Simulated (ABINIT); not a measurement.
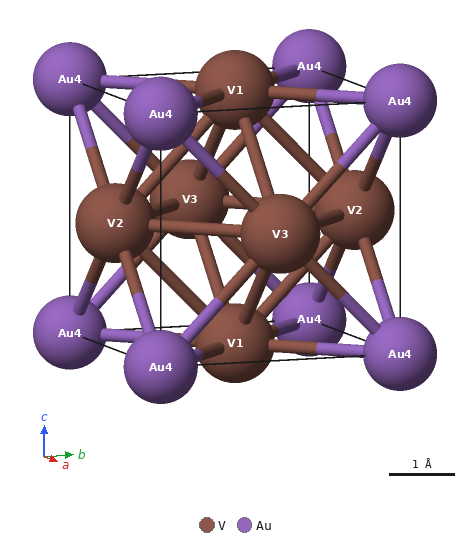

The structure (ball-and-stick view of the cell of the calculation, seen slightly off an axis; atoms are numbered from 1 in the order of the input). An atom can appear more than once, as a periodic image. Near neighbours in the periodic cell (some may lie outside the picture): V has 4 Au at 2.80 Å and 8 V at 2.80 Å; Au has 12 V at 2.80 Å.

**V$_{3}$Au: hubbard response calculation (part 1 of 3)**

V$_{3}$Au (Pm-3m, 4 atoms in the cell), computed with Kohn-Sham DFT of a periodic cell, LDA, DFT+U, JTH PAW LDA v2.0, spin-polarised (ABINIT 10.8.3).

The structure derives from an entry of the Crystallography Open Database.

**Input file**
```
# Datasets
ndtset 2

# Pseudopotentials
pp_dirpath "./"
pseudos "V.LDA_PW-JTH.xml, Au.LDA_PW-JTH.xml"

# Structure
acell 3*1.0 Angstrom
rprim
     3.9640000000     0.0000000000     0.0000000000
     0.0000000000     3.9640000000     0.0000000000
     0.0000000000     0.0000000000     3.9640000000
ntypat 2
znucl 23 79
natom 4
typat 1 1 1 2
xred
            1/2            1/2            0.0
            1/2            0.0            1/2
            0.0            1/2            1/2
            0.0            0.0            0.0

# Plane-wave basis
ecut 15.0
pawecutdg 30.0

# k points
kptopt 2
ngkpt 4 4 4
nshiftk 1
shiftk 0.0 0.0 0.0

# Exchange and correlation
ixc 7

# Bands and occupations
nband 32
occopt 6
tsmear 0.00499791

# Spin
nsppol 2
spinat
     0.0000000000     0.0000000000     2.0000000000
     0.0000000000     0.0000000000     2.0000000000
     0.0000000000     0.0000000000     2.0000000000
     0.0000000000     0.0000000000     0.0000000000
nsym 1

# DFT+U
usepawu 1
lpawu 2 -1
upawu 4.0 0.0 eV
jpawu 0.0 0.0 eV
dmatpuopt 3

# SCF cycle
nstep 120
tolvrs 1.0e-9

# Output
prteig 0
prtebands 0
prtden 0
prtwf 0

# Linear response
irdwfk 1
macro_uj 1
pawujat 1
pawujv1 -0.1 eV
pawujv2 0.1 eV
```

**File gs.abi**
```
# Pseudopotentials
pp_dirpath "./"
pseudos "V.LDA_PW-JTH.xml, Au.LDA_PW-JTH.xml"

# Structure
acell 3*1.0 Angstrom
rprim
     3.9640000000     0.0000000000     0.0000000000
     0.0000000000     3.9640000000     0.0000000000
     0.0000000000     0.0000000000     3.9640000000
ntypat 2
znucl 23 79
natom 4
typat 1 1 1 2
xred
            1/2            1/2            0.0
            1/2            0.0            1/2
            0.0            1/2            1/2
            0.0            0.0            0.0

# Plane-wave basis
ecut 15.0
pawecutdg 30.0

# k points
kptopt 2
ngkpt 4 4 4
nshiftk 1
shiftk 0.0 0.0 0.0

# Exchange and correlation
ixc 7

# Bands and occupations
nband 32
occopt 6
tsmear 0.00499791

# Spin
nsppol 2
spinat
     0.0000000000     0.0000000000     2.0000000000
     0.0000000000     0.0000000000     2.0000000000
     0.0000000000     0.0000000000     2.0000000000
     0.0000000000     0.0000000000     0.0000000000
nsym 1

# DFT+U
usepawu 1
lpawu 2 -1
upawu 4.0 0.0 eV
jpawu 0.0 0.0 eV
dmatpuopt 3

# SCF cycle
nstep 120
tolvrs 1.0e-9

# Output
prteig 0
prtebands 0
prtden 0
```

Machine: 1 thread of Arm Neoverse V1, 24 GiB of memory available, shared host.

Launch command:
```bash
abinit gs.abi > log 2>&1
ln -s gso_WFK runi_DS1_WFK
ln -s gso_WFK runi_DS2_WFK
abinit run.abi > log 2>&1
lruj runo_DS1_LRUJ.nc runo_DS2_LRUJ.nc > lruj.log 2>&1
```

**The program's output**
```
.Version 10.8.3 of ABINIT
 DATASET    1 : space group P1 (#  1); Bravais aP (primitive triclinic)
================================================================================
 Values of the parameters that define the memory need for DATASET  1.
     intxc =       0    ionmov =       0      iscf =      17    lmnmax =      18
     lnmax =       6     mgfft =      30  mpssoang =       3    mqgrid =    3001
     natom =       4  nloc_mem =       2    nspden =       2   nspinor =       1
    nsppol =       2      nsym =       1    n1xccc =       1    ntypat =       2
    occopt =       6   xclevel =       1
       mpw =        1177          nfft =       27000          nkpt =          36
 PAW method is used; the additional fine FFT grid is defined by:
   mgfftf=        40    nfftf =     64000
================================================================================
================================================================================

 DATASET    2 : space group P1 (#  1); Bravais aP (primitive triclinic)
================================================================================
 Values of the parameters that define the memory need for DATASET  2.
     intxc =       0    ionmov =       0      iscf =      17    lmnmax =      18
     lnmax =       6     mgfft =      30  mpssoang =       3    mqgrid =    3001
     natom =       4  nloc_mem =       2    nspden =       2   nspinor =       1
    nsppol =       2      nsym =       1    n1xccc =       1    ntypat =       2
    occopt =       6   xclevel =       1
       mpw =        1177          nfft =       27000          nkpt =          36
 PAW method is used; the additional fine FFT grid is defined by:
   mgfftf=        40    nfftf =     64000
================================================================================
================================================================================

--------------------------------------------------------------------------------
------------- Echo of variables that govern the present computation ------------
--------------------------------------------------------------------------------
 -outvars: echo values of preprocessed input variables --------
            acell      1.8897261259E+00  1.8897261259E+00  1.8897261259E+00 Bohr
              amu      5.09415000E+01  1.96966540E+02
         atvshift1      -0.00367   -0.00367   -0.00367   -0.00367   -0.00367
                        -0.00367   -0.00367   -0.00367   -0.00367   -0.00367
                         0.00000    0.00000    0.00000    0.00000    0.00000
                         0.00000    0.00000    0.00000    0.00000    0.00000
                         0.00000    0.00000    0.00000    0.00000    0.00000
                         0.00000    0.00000    0.00000    0.00000    0.00000
                         0.00000    0.00000    0.00000    0.00000    0.00000
                         0.00000    0.00000    0.00000    0.00000    0.00000
         atvshift2       0.00367    0.00367    0.00367    0.00367    0.00367
                         0.00367    0.00367    0.00367    0.00367    0.00367
                         0.00000    0.00000    0.00000    0.00000    0.00000
                         0.00000    0.00000    0.00000    0.00000    0.00000
                         0.00000    0.00000    0.00000    0.00000    0.00000
                         0.00000    0.00000    0.00000    0.00000    0.00000
                         0.00000    0.00000    0.00000    0.00000    0.00000
                         0.00000    0.00000    0.00000    0.00000    0.00000
           diemix      4.50000000E-01
        dmatpuopt           3
             ecut      1.50000000E+01 Hartree
           irdwfk           1
              ixc           7
           jdtset        1    2
           kptopt           2
         kptrlatt        4    0    0      0    4    0      0    0    4
          kptrlen      2.99634975E+01
            lpawu           2      -1
         macro_uj        1
            natom           4
            nband          32
        natvshift        5
           ndtset           2
            ngfft          30      30      30
          ngfftdg          40      40      40
             nkpt          36
           nspden           2
           nsppol           2
            nstep         120
             nsym           1
           ntypat           2
           occopt           6
        pawecutdg      3.00000000E+01 Hartree
           pawujv1    -3.6749322176E-03 Hartree
           pawujv2     3.6749322176E-03 Hartree
           prtden           0
        prtebands           0
           prteig           0
            prtwf           0
            rprim      3.9640000000E+00  0.0000000000E+00  0.0000000000E+00
                       0.0000000000E+00  3.9640000000E+00  0.0000000000E+00
                       0.0000000000E+00  0.0000000000E+00  3.9640000000E+00
          spgroup           1
           spinat      0.0000000000E+00  0.0000000000E+00  2.0000000000E+00
                       0.0000000000E+00  0.0000000000E+00  2.0000000000E+00
                       0.0000000000E+00  0.0000000000E+00  2.0000000000E+00
                       0.0000000000E+00  0.0000000000E+00  0.0000000000E+00
           tolvrs      1.00000000E-09
           tsmear      4.99791000E-03 Hartree
            typat      1  1  1  2
            upawu      1.46997289E-01  0.00000000E+00 Hartree
          usepawu           1
           useylm           1
           xangst      1.9820000000E+00  1.9820000000E+00  0.0000000000E+00
                       1.9820000000E+00  0.0000000000E+00  1.9820000000E+00
                       0.0000000000E+00  1.9820000000E+00  1.9820000000E+00
                       0.0000000000E+00  0.0000000000E+00  0.0000000000E+00
            xcart      3.7454371815E+00  3.7454371815E+00  0.0000000000E+00
                       3.7454371815E+00  0.0000000000E+00  3.7454371815E+00
                       0.0000000000E+00  3.7454371815E+00  3.7454371815E+00
                       0.0000000000E+00  0.0000000000E+00  0.0000000000E+00
             xred      5.0000000000E-01  5.0000000000E-01  0.0000000000E+00
                       5.0000000000E-01  0.0000000000E+00  5.0000000000E-01
                       0.0000000000E+00  5.0000000000E-01  5.0000000000E-01
                       0.0000000000E+00  0.0000000000E+00  0.0000000000E+00
            znucl       23.00000   79.00000

================================================================================

 chkinp: Checking input parameters for consistency, jdtset=   1.

 chkinp: Checking input parameters for consistency, jdtset=   2.

================================================================================
== DATASET  1 ==================================================================

--- !DatasetInfo
iteration_state: {dtset: 1, }
dimensions: {natom: 4, nkpt: 36, mband: 32, nsppol: 2, nspinor: 1, nspden: 2, mpw: 1177, }
cutoff_energies: {ecut:  15.0, pawecutdg:  30.0, }
electrons: {nelect:   5.00000000E+01, charge:   0.00000000E+00, occopt:   6.00000000E+00, tsmear:   4.99791000E-03, }
meta: {optdriver: 0, ionmov: 0, optcell: 0, iscf: 17, paral_kgb: 0, }
...

 Exchange-correlation functional for the present dataset will be:
  LDA: Perdew-Wang 92 LSD fit to Ceperley-Alder data - ixc=7
  J.P.Perdew and Y.Wang, PRB 45, 13244 (1992)

 Real(R)+Recip(G) space primitive vectors, cartesian coordinates (Bohr,Bohr^-1):
 R(1)=  7.4908744  0.0000000  0.0000000  G(1)=  0.1334958  0.0000000  0.0000000
 R(2)=  0.0000000  7.4908744  0.0000000  G(2)=  0.0000000  0.1334958  0.0000000
 R(3)=  0.0000000  0.0000000  7.4908744  G(3)=  0.0000000  0.0000000  0.1334958
 Unit cell volume ucvol=  4.2033692E+02 bohr^3
 Angles (23,13,12)=  9.00000000E+01  9.00000000E+01  9.00000000E+01 degrees

 Coarse grid specifications (used for wave-functions):

 getcut: wavevector=  0.0000  0.0000  0.0000  ngfft=  30  30  30
         ecut(hartree)=     15.000   => boxcut(ratio)=   2.29709

 getcut : COMMENT -
  Note that boxcut > 2.2 ; recall that boxcut=Gcut(box)/Gcut(sphere) = 2
  is sufficient for exact treatment of convolution.
  Such a large boxcut is a waste : you could raise ecut
  e.g. ecut=   19.787332 Hartrees makes boxcut=2

 Fine grid specifications (used for densities):

 getcut: wavevector=  0.0000  0.0000  0.0000  ngfft=  40  40  40
         ecut(hartree)=     30.000   => boxcut(ratio)=   2.16572

--- Pseudopotential description ------------------------------------------------
- pspini: atom type   1  psp file is ./V.LDA_PW-JTH.xml
 Pseudopotential format is: paw10
 basis_size (lnmax)=  6 (lmn_size= 18), orbitals=   0   0   1   1   2   2
 Spheres core radius: rc_sph= 2.21062609
 Shapefunction is BESSEL type: shapef(r,l)=aa(1,l)*jl(q(1,l)*r)+aa(2,l)*jl(q(2,l)*r)
 Radius for shape functions =  2.01138968
 Compensation charge density is not taken into account in XC energy/potential

- pspini: atom type   2  psp file is ./Au.LDA_PW-JTH.xml
 Pseudopotential format is: paw10
 basis_size (lnmax)=  6 (lmn_size= 18), orbitals=   0   0   1   1   2   2
 Spheres core radius: rc_sph= 2.50869560
 Shapefunction is SIN type: shapef(r)=[sin(pi*r/rshp)/(pi*r/rshp)]**2
 Radius for shape functions =  2.26305713
 Compensation charge density is not taken into account in XC energy/potential

   4.95688622E+03                                ecore*ucvol(ha*bohr**3)
--------------------------------------------------------------------------------

-inwffil : will read wavefunctions from disk file runi_DS1_WFK

 ******************************************
 DFT+U Method used: FLL
 ******************************************

================================================================================

--- !BeginCycle
iteration_state: {dtset: 1, }
solver: {iscf: 17, nstep: 120, nline: 4, wfoptalg: 10, }
tolerances: {tolvrs: 1.00E-09, }
...

     iter   Etot(hartree)      deltaE(h)  residm     nres2   difmagsph maxmagsph
 ETOT  1  -250.42009281722    -2.504E+02 2.712E-04 6.751E-02 1.853E+00 1.853E+00
 ETOT  2  -250.42031656171    -2.237E-04 3.317E-04 2.417E-01 7.356E-02 1.842E+00
 ETOT  3  -250.41997647435     3.401E-04 6.060E-04 3.652E-04 4.496E-02 1.824E+00
 ETOT  4  -250.41999856601    -2.209E-05 1.916E-04 1.121E-04 3.353E-03 1.827E+00
 ETOT  5  -250.41999866110    -9.509E-08 2.030E-04 4.611E-05 5.237E-04 1.827E+00
 ETOT  6  -250.41999868198    -2.088E-08 2.869E-04 4.882E-05 9.437E-04 1.827E+00
 ETOT  7  -250.41999867676     5.213E-09 1.412E-04 2.023E-05 7.452E-04 1.828E+00
 ETOT  8  -250.41999872825    -5.149E-08 2.036E-04 1.322E-05 3.773E-04 1.828E+00
 ETOT  9  -250.41999875391    -2.566E-08 1.180E-04 1.666E-05 3.242E-04 1.828E+00
 ETOT 10  -250.41999876900    -1.509E-08 1.816E-04 7.555E-07 1.846E-04 1.829E+00
 ETOT 11  -250.41999877382    -4.821E-09 1.382E-04 2.992E-07 2.513E-04 1.829E+00
 ETOT 12  -250.41999877479    -9.659E-10 1.466E-04 2.840E-07 6.320E-05 1.829E+00
 ETOT 13  -250.41999877545    -6.654E-10 1.526E-04 3.994E-08 5.248E-06 1.829E+00
 ETOT 14  -250.41999877571    -2.546E-10 1.046E-04 1.434E-08 5.692E-06 1.829E+00
 ETOT 15  -250.41999877591    -2.016E-10 1.500E-04 6.725E-09 1.865E-05 1.829E+00
 ETOT 16  -250.41999877599    -8.436E-11 6.924E-05 8.948E-09 7.821E-06 1.829E+00
 ETOT 17  -250.41999877603    -3.416E-11 1.330E-04 3.628E-09 7.207E-06 1.829E+00
 ETOT 18  -250.41999877608    -5.681E-11 5.855E-05 1.492E-09 5.269E-06 1.829E+00
 ETOT 19  -250.41999877610    -1.307E-11 1.083E-04 7.017E-10 2.036E-06 1.829E+00

 At SCF step   19       nres2   =  7.02E-10 < tolvrs=  1.00E-09 =>converged.

 Cartesian components of stress tensor (hartree/bohr^3)
  sigma(1 1)=  1.04054008E-04  sigma(3 2)=  2.92003550E-11
  sigma(2 2)=  1.04053961E-04  sigma(3 1)= -1.53109403E-11
  sigma(3 3)=  1.03887685E-04  sigma(2 1)=  7.21098137E-11
```

The ABINIT run behind this (4 atoms in its input) needed 13 min on one thread of Arm Neoverse V1. The machine was shared with other jobs.
